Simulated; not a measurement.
# hypothetical RbGdBr3: which magnetic order is lowest, part 2 of 2

Aim: find out whether hypothetical RbGdBr3 carries moments, and which collinear order costs least.

Plane-wave spin-polarised DFT; first run at PBE with U = 6 eV on Gd f; each input names its own settings.

So far, largest site moment (μB): step 4 (run 1 (ferro +)) 7.38.

In doubt: couplings from runs with rigid moments are approximate, which bears on exchange couplings and what follows from them.

### 5. Order 2, typed as antiferro q=(0,0,1/2) +−

Level of this step: PBE with U = 6 eV on Gd f; plane-wave spin-polarised DFT, collinear, default PAW files, self-consistent single point.

Wavevectors q are in fractions of the reciprocal vectors of the first cell as typed.

Now an order with opposed moments, at the same cutoff and smearing.

This order needs a doubled cell of 10 atoms.

File input.yaml:

```yaml
crystal:
  lattice:
    - [5.75167241, 0.0, 0.0]
    - [0.0, 5.75167241, 0.0]
    - [0.0, 0.0, 11.50334482]
  atoms:
    - { symbol: Rb, position: [0.0, 0.0, 0.0] }
    - { symbol: Rb, position: [0.0, 0.0, 0.5] }
    - { symbol: Gd, position: [0.5, 0.5, 0.25], spin: 7.0 }
    - { symbol: Gd, position: [0.5, 0.5, 0.75], spin: -7.0 }
    - { symbol: Br, position: [0.5, 0.5, 0.0] }
    - { symbol: Br, position: [0.5, 0.5, 0.5] }
    - { symbol: Br, position: [0.5, 0.0, 0.25] }
    - { symbol: Br, position: [0.5, 0.0, 0.75] }
    - { symbol: Br, position: [0.0, 0.5, 0.25] }
    - { symbol: Br, position: [0.0, 0.5, 0.75] }
magnetization:
  spin_polarized: true
kpoints:
  mp_grid: { grid: [4, 4, 2] }
hamiltonian:
  xc: pbe
  hubbard: { sites: [{ species: Gd, l: f, u_eff: 6.0 }] }
scf:
  occupations: { method: fermi_dirac, width: 0.05 }
  lower_state_search: "off"
checkpoint:
  write: ground.run
  compress: false
  write_wavefunctions: false
  write_every: 100000
```

Run with:

```
$ dft run input.yaml --threads 2 --pin off --max-ram 5120MiB --backend cpu --events-out ev --progress --plain --runs-dir out
```

Numbers of over 12 decimals in the logs are rounded to 6 here.

The program printed:

```text
[...]
Crystal: 10 atoms, lattice volume = 380.551 Å³
Basis set: ecut = 420 eV, 7507 PW (Γ)
Bands: 66, of which v1, the nominal top of the filled ones, is band 48 counted from 1 (47 counted from 0)
Symmetry: 16 space group operations
[...]
k-points: 12 of 32
[...]
Starting moments: Σ|m| = 14 μB on 2 of 10 sites
Starting magnetic order: antiferromagnet; a translation exchanges its spin sublattices: spin-degenerate at every k-point
[...]
SCF iter   1: F=—  HF=-41916.804682 eV  |F-HF|=—  |Δ(HF+E_count)|=         —  Δρ=8.85e-2 (↑8.85e-2 ↓8.85e-2)  dr2=9.51e1  dr2_m=1.33e1  M=0.000 μB ∫|m|=11.353 μB  β_m=0.30  ethr=3.10e-3  ⟨swp⟩=6.6  Hψ=3162  notcnv=0  defer=25
[...]
SCF iter  17: F=-41913.990880 eV  HF=-41913.990880 eV  |F-HF|=2.20e-8  |Δ(HF+E_count)|=   7.60e-8  Δρ=1.21e-6 (↑1.21e-6 ↓1.21e-6)  dr2=5.66e-8  dr2_m=4.48e-10  M=0.000 μB ∫|m|=15.868 μB  ethr=1.04e-10  ⟨swp⟩=12.5  Hψ=3500  notcnv=0
SCF 1 converged in 17 iterations: F = -41913.990880 eV  dr2 = 5.66e-8
[...]
SCF converged after 17 iterations
Magnetization: 0.0000 μB (48.0000 up, 48.0000 down)
Absolute magnetization: 15.8682 μB (∫|ρ↑−ρ↓|, with the PAW one-centre terms)
[...]
Per-site moments (μB) at R_I (Å): [(2.256131326646571e-17, 1.677657), (-2.160072297814985e-17, 1.677657), (7.341646, 1.186282), (-7.341646, 1.186282), (-6.888729142928329e-16, 1.186282), (2.0961237142335574e-16, 1.186282), (-0.010389, 1.186282), (0.010389, 1.186282), (-0.010389, 1.186282), (0.010389, 1.186282)]
Free energy (F): -41913.990880 eV
[...]
Internal energy: -41913.943380 eV  (E = F + TS)
E sigma→0 (E₀):  -41913.967130 eV
Entropy (-TS):   -0.047500 eV (-4.750 meV/atom)
Fermi energy:    6.889476 eV
[...]
Occupation matrices written to <dir>
```

It took 17 s on 2 threads of Arm Neoverse V2, shared host; peak memory 1 GiB.

Site moment by atom:

```
atom  site moment (μB)
 Rb1              0.00
 Rb2              0.00
 Gd3              7.34
 Gd4             -7.34
 Br5              0.00
 Br6              0.00
 Br7             -0.01
 Br8              0.01
 Br9             -0.01
Br10              0.01
```

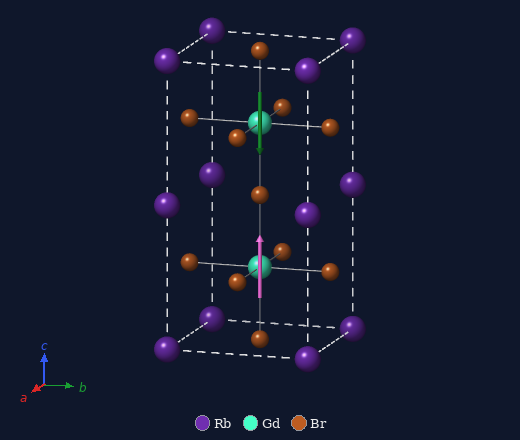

Site moment as arrows, the longest 7.34 μB. Up and down stand for the sign. Arrows give size and sign along the axis of quantisation, drawn up and down the page. The two directions have two colours. Some periodic images of atoms are drawn too.

The run ends antiferromagnetic, with moments up to 7.34 μB, 5.59 meV an atom above the first run in free energy.

### 6. Run 3 (antiferro q=(1/2,1/2,1/2) +−)

A self-consistent run from these starting moments shows which magnetic state they lead to.

This order needs a doubled cell of 10 atoms.

This run holds the same structure in another cell (a 5.752 → 11.503 Å, b 5.752 → 8.134 Å, c 11.503 → 8.134 Å, α 90.0 → 60.0°, β 90.0 → 45.0°, γ 90.0 → 45.0°).

input.yaml, the sections that differ from step 5:

```yaml
crystal:
  lattice:
    - [11.50334482, 0.0, 0.0]
    - [5.75167241, 5.75167241, 0.0]
    - [5.75167241, 0.0, 5.75167241]
  atoms:
    - { symbol: Rb, position: [0.0, 0.0, 0.0] }
    - { symbol: Rb, position: [0.5, 0.0, 0.0] }
    - { symbol: Gd, position: [0.75, 0.5, 0.5], spin: 7.0 }
    - { symbol: Gd, position: [0.25, 0.5, 0.5], spin: -7.0 }
    - { symbol: Br, position: [0.0, 0.5, 0.0] }
    - { symbol: Br, position: [0.5, 0.5, 0.0] }
    - { symbol: Br, position: [0.0, 0.0, 0.5] }
    - { symbol: Br, position: [0.5, 0.0, 0.5] }
    - { symbol: Br, position: [0.5, 0.5, 0.5] }
    - { symbol: Br, position: [0.0, 0.5, 0.5] }
kpoints:
  mp_grid: { grid: [2, 4, 4] }
# magnetization, hamiltonian, scf, checkpoint: as in step 5
```

The program printed:

```text
[...]
Crystal: 10 atoms, lattice volume = 380.551 Å³
Basis set: ecut = 420 eV, 7391 PW (Γ)
Bands: 66, of which v1, the nominal top of the filled ones, is band 48 counted from 1 (47 counted from 0)
Symmetry: 48 space group operations
[...]
k-points: 6 of 32
[...]
Starting moments: Σ|m| = 14 μB on 2 of 10 sites
[...]
Free energy (F): -41913.792302 eV
[...]
Internal energy: -41913.678162 eV  (E = F + TS)
E sigma→0 (E₀):  -41913.735232 eV
Entropy (-TS):   -0.114140 eV (-11.414 meV/atom)
Fermi energy:    6.941582 eV
[...]
Occupation matrices written to <dir>
[key lines of the parts left out:]
SCF converged after 15 iterations
Magnetization: 0.0000 μB (48.0000 up, 48.0000 down)
```

It took 10 s on 2 threads; peak memory 1 GiB; 20 s of CPU time.

Site moment by atom:

```
atom  site moment (μB)
 Rb1              0.00
 Rb2              0.00
 Gd3              7.25
 Gd4             -7.25
 Br5              0.00
 Br6              0.00
 Br7              0.00
 Br8              0.00
 Br9              0.00
Br10              0.00
```

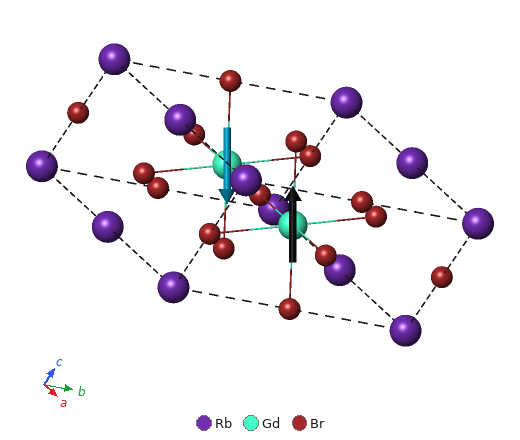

Site moment as arrows, the longest 7.25 μB. Up and down stand for the sign. Arrows give size and sign along the axis of quantisation, drawn up and down the page. The two directions have two colours. Some periodic images of atoms are drawn too.

The run ends antiferromagnetic, with moments up to 7.25 μB, 25.4 meV an atom above the first run in free energy.

### 7. Order 4, typed as antiferro q=(0,1/2,1/2) +−

A self-consistent run from these starting moments shows which magnetic state they lead to.

This order needs a doubled cell of 10 atoms.

This run holds the same structure in another cell (a 11.503 → 5.752 Å, b 8.134 → 11.503 Å, α 60.0 → 45.0°, β 45.0 → 90.0°, γ 45.0 → 90.0°).

input.yaml, the sections that differ from step 6:

```yaml
crystal:
  lattice:
    - [5.75167241, 0.0, 0.0]
    - [0.0, 11.50334482, 0.0]
    - [0.0, 5.75167241, 5.75167241]
  atoms:
    - { symbol: Rb, position: [0.0, 0.0, 0.0] }
    - { symbol: Rb, position: [0.0, 0.5, 0.0] }
    - { symbol: Gd, position: [0.5, 0.0, 0.5], spin: 7.0 }
    - { symbol: Gd, position: [0.5, 0.5, 0.5], spin: -7.0 }
    - { symbol: Br, position: [0.5, 0.25, 0.0] }
    - { symbol: Br, position: [0.5, 0.75, 0.0] }
    - { symbol: Br, position: [0.5, 0.75, 0.5] }
    - { symbol: Br, position: [0.5, 0.25, 0.5] }
    - { symbol: Br, position: [0.0, 0.0, 0.5] }
    - { symbol: Br, position: [0.0, 0.5, 0.5] }
kpoints:
  mp_grid: { grid: [4, 2, 4] }
# magnetization, hamiltonian, scf, checkpoint: as in step 6
```

The program printed:

```text
[...]
Crystal: 10 atoms, lattice volume = 380.551 Å³
Basis set: ecut = 420 eV, 7419 PW (Γ)
Bands: 66, of which v1, the nominal top of the filled ones, is band 48 counted from 1 (47 counted from 0)
Symmetry: 16 space group operations
[...]
k-points: 12 of 32
[...]
Starting moments: Σ|m| = 14 μB on 2 of 10 sites
[...]
Free energy (F): -41913.905921 eV
[...]
Internal energy: -41913.825816 eV  (E = F + TS)
E sigma→0 (E₀):  -41913.865869 eV
Entropy (-TS):   -0.080105 eV (-8.011 meV/atom)
Fermi energy:    6.920847 eV
[...]
Occupation matrices written to <dir>
[key lines of the parts left out:]
SCF converged after 15 iterations
Magnetization: 0.0000 μB (48.0000 up, 48.0000 down)
```

It took 16 s on 2 threads; peak memory 1.1 GiB; 31 s of CPU time.

The run ends antiferromagnetic, with moments up to 7.30 μB, 14.1 meV an atom above the first run in free energy.

### 8. The states side by side

Lowest of the starts tried; no proof of the ground state. Ranking, by row:

```
                 typed order        final state  order kept  energy over the lowest (meV an atom)  energy (meV a magnetic atom)  largest moment (μB)  net moment (μB a cell)  atoms
                     ferro +      ferromagnetic         yes                                     0                             0                7.385                   7.968      5
    antiferro q=(0,0,1/2) +-  antiferromagnetic         yes                                 5.592                         27.96                7.342                       0     10
  antiferro q=(0,1/2,1/2) +-  antiferromagnetic         yes                                 14.09                         70.44                7.296                       0     10
antiferro q=(1/2,1/2,1/2) +-  antiferromagnetic         yes                                 25.45                         127.2                7.247                       0     10
```

### 9. Against a Heisenberg model

Couplings from a run on the lowest state (rigid moments), for some of the shells:

```
 pair  distance (Å)  mean J (meV)  range within the shell (meV)
Gd–Gd          5.75          7.90                             0
Gd–Gd          8.13        -0.320                             0
```

With E = −Σ J e·e over ordered pairs, summed pair by pair out to 9.96 Å, the orders cost (meV a magnetic atom):

```
                 typed order  self-consistent  from the couplings
                     ferro +              0.0                 0.0
    antiferro q=(0,0,1/2) +-             28.0                25.8
  antiferro q=(0,1/2,1/2) +-             70.4                58.1
antiferro q=(1/2,1/2,1/2) +-            127.2                94.1
```

### 10. Outcome

```yaml
lowest_state_found: ferromagnetic (typed ferro +)
largest_site_moment_in_that_state: 7.38 μB
net_moment_a_cell_in_that_state: 7.97 μB
next_state: antiferromagnetic, 28.0 meV a magnetic atom higher
```

**Reading.** Of the runs that finished, the ferromagnetic state from the start «ferro +» lies lowest, with moments up to 7.38 μB, 28 meV a magnetic atom below the next, an antiferromagnetic state. The moments on Gd change by no more than 2 % between the orders, so they keep their size. The couplings rank the orders as the self-consistent runs do; the largest miss is 33.1 meV, on an order at 127 meV. These are free energies at a smearing of 0.05 eV. Over both relaxations the volume changed by +13.1 %. The shortest Gd–Gd distance went from 5.52 to 5.75 Å.

To bear in mind: Only free energies at a smearing of 0.05 eV are compared; with states at the Fermi level the differences shift at zero width. Only the starts of this study were tried; further patterns, canted and longer-period orders are not in the ranking. The program's own search for lower states was off in the run that this rests on. The 4f shell is half filled, so it carries no orbital moment to first order.

[Logs and program files are shortened in this print: banners, set-up blocks, solver, clock and traceback lines can be left out without a mark of their own.]

[Logs are printed without paths, hosts, clocks, repeated set-up lines and the standing remarks that a program may print on its own settings, such as how far it seeks lower states.]

[Hosts, paths, dates, database ids (printed as entryN), source tags and the programs' standing remarks are cut or masked in the printed files.]

[Where a cell is said to come from a database of computed structures, the database is the Materials Project.]
